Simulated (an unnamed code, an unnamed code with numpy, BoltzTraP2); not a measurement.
## BN: Seebeck coefficient, 900 K against p-type doping, fitted and tested on a withheld row

The database entry behind the starting cell differs from later determinations by our own check (about 0.3 % short, minor phase), so it need not match the best structure at ambient conditions.

System: BN, 2 B and 2 N in the cell, space group P6_3/mmc. Cell as run: a = 2.498, b = 2.498, c = 6.636 Å, angles 90.0, 90.0, 120.0°, 4 atoms. From the study “Band extrema and thermoelectric coefficients of BN”.

Method: DFT PBEsol, scalar-relativistic, plane waves, PAW (unnamed code). Settings shared by all rows: cutoff 420 eV, Gaussian occupations. Semilocal functionals usually give gaps that are too small, and light masses that are too light along with them. The cell is held at the given size, where this functional leaves a pressure of 2.1 GPa; gaps, masses and elastic constants belong to that cell.

Boltzmann transport in rigid bands with a constant relaxation time, without phonon drag. Mean of the diagonal.

Results; the value marked ? is withheld:

```
p-type doping (cm⁻³)  Seebeck coefficient, 900 K (μV/K)
            1.000e17                             1022.2
            1.000e18                              823.8
            3.000e18                                  ?
            1.000e19                              625.3
            3.000e19                              530.7
            1.000e20                              426.9
            3.000e20                              332.3
            1.000e21                              228.7
```

**Question.** What Seebeck coefficient, 900 K should the row at p-type doping = 3.000e18 cm⁻³ hold? Fit a suitable law to the other rows.

**Law.** For a non-degenerate semiconductor the Seebeck coefficient moves by (k/e) ln 10 = 198 μV/K for each decade of carriers, a straight line in log10 n. Only rows with |S| over 200 μV/K (a picked bound, near the onset of degeneracy) and past any maximum of |S| are used. In symbols, S = c0 + c1 log10 n, with Seebeck coefficient, 900 K in μV/K.

**Fit.** Least squares on 7 rows: the means are 19.2791 for log10 n and 569.986 for the value; the sums about the means are Sxx = 11.8636 and Sxy = -2353.7. So c1 = Sxy/Sxx = -198.397 and c0 = 569.986 − c1 × 19.2791 = 4394.9.

```
p-type doping (cm⁻³)  log10 n  computed      fit  computed − fit
            1.000e17       17    1022.2  1022.15            0.05
            1.000e18       18     823.8   823.75            0.05
            1.000e19       19     625.3   625.36           -0.06
            3.000e19   19.477     530.7   530.72           -0.02
            1.000e20       20     426.9   426.96           -0.06
            3.000e20   20.477     332.3   332.32           -0.02
            1.000e21       21     228.7   228.56            0.14
```

The slope is -198 μV/K a decade, 100 % of the non-degenerate 198.

**Prediction.** At p-type doping = 3.000e18 cm⁻³, log10 n = 18.477, so the law predicts 729.12 μV/K. The computed value is 729.1 μV/K, within one unit of its last digit of the prediction. The row lies between fitted rows, so this is an interpolation. The miss is of the size of the rounding of the printed values.

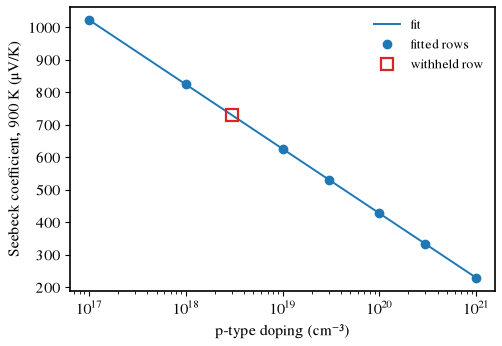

The rows, the fitted law and the withheld row.

Measured cost of this study's runs, whether or not they are used above (unnamed code, PBEsol, BN, 4 atoms, cutoff 420 eV), all on 4 threads of Intel Xeon Platinum 8259CL at 2.50GHz (Skylake/Cascade Lake), shared host:

| run | k-mesh | dense mesh | runs | wall time |
| --- | --- | --- | --- | --- |
| SCF | 9×9×4 | – | 1 | 0.59 s |
| SCF | 12×12×4 | – | 1 | 0.84 s |
| SCF, dense-mesh levels and bands, from a saved state | 12×12×4 | 30×30×10 | 1 | 3.5 s |
| SCF and states at listed k-points, from a saved state | 12×12×4 | – | 3 | 0.89 to 2.4 s each |

[Launcher and loader lines and one remark on files are left out of these logs.]

[Logs are printed without paths, hosts, clocks, repeated set-up lines and the standing remarks that a program may print on its own settings, such as how far it seeks lower states.]

[Hosts, paths, dates, database ids (printed as entryN), source tags and the programs' standing remarks are cut or masked in the printed files.]
